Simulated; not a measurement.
Consider Fe₃Co.

Input

```
crystal:
  lattice:
    - [3.978, 0.0, 0.0]
    - [0.0, 3.978, 0.0]
    - [0.0, 0.0, 2.8938]
  atoms:
    - { symbol: Fe, position: [0.5, 0.5, 0.0], spin: 2.34 }
    - { symbol: Fe, position: [0.5, 0.0, 0.5], spin: 2.66 }
    - { symbol: Fe, position: [0.0, 0.5, 0.5], spin: 2.66 }
    - { symbol: Co, position: [0.0, 0.0, 0.0], spin: 1.9 }
basis:
  ecutwfc: 520.0
kpoints:
  mp_grid: { grid: [10, 10, 14] }
hamiltonian:
  xc: lda
  pseudopotentials: { kind: paw, paw: { folder: soft_1 } }
scf:
  occupations: { method: gaussian, width: 0.15 }
output:
  forces: true
  stress: true
  eigenvalues: true
  populations: true
  write_density: true
  write_potential: true
  elf: true
  volumetric_format: npy
magnetization:
  spin_polarized: true
```

Run with:

```sh
dft run input.yaml --threads 4 --pin off --max-ram 8192MiB --backend cpu --events-out ev --progress --plain --runs-dir out
```

Below, planes, directions and counts refer to the conventional cell (a = 3.98 Å, b = 3.98 Å, c = 2.89 Å, α = 90.00°, β = 90.00°, γ = 90.00°).

Space group P4/mmm; a structure from a database of computed crystals, not necessarily the ambient phase; computed pressure about −16 GPa in this cell; the SCF solution may not be the lowest one; PAW files of the earlier set (soft_1); spin-polarised.

All numbers below come from DFT LDA, scalar-relativistic, plane waves, PAW.

> What can the converged valence pseudo-density, electron localisation function and spin density tell about the bonding?

Fe–Co (2.46 Å): ρ is about 0.35 e/Å³ halfway; the ELF is about 0.25 at the midpoint: no localised pair shows between them.
The spin density sits on Fe: +2.5 μB (×2) and +2.3 μB; Co: +1.8 μB in one cell of 4 atoms: parallel moments (a ferromagnetic arrangement) in this solution. The cell of the calculation (4 atoms) carries 9.1 μB of net spin moment.

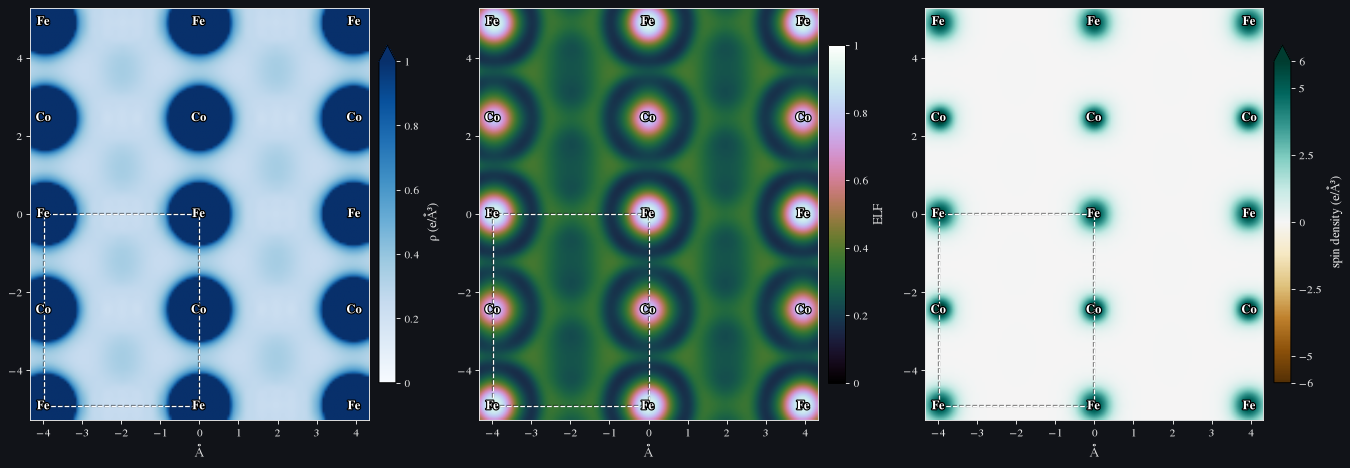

Computed valence pseudo-density, electron localisation function and spin density on the (101) plane of the conventional cell, in this order. 

Core electrons are frozen (PAW), and the valence fields are smoothed inside the atomic spheres.

The LDA single point behind this (4 atoms in its input) took 26 s on 4 threads of Intel Xeon Platinum 8259CL (Skylake/Cascade Lake), with a peak memory of 0.99 GiB. The host was shared, so the time is rough. The program was a development build.
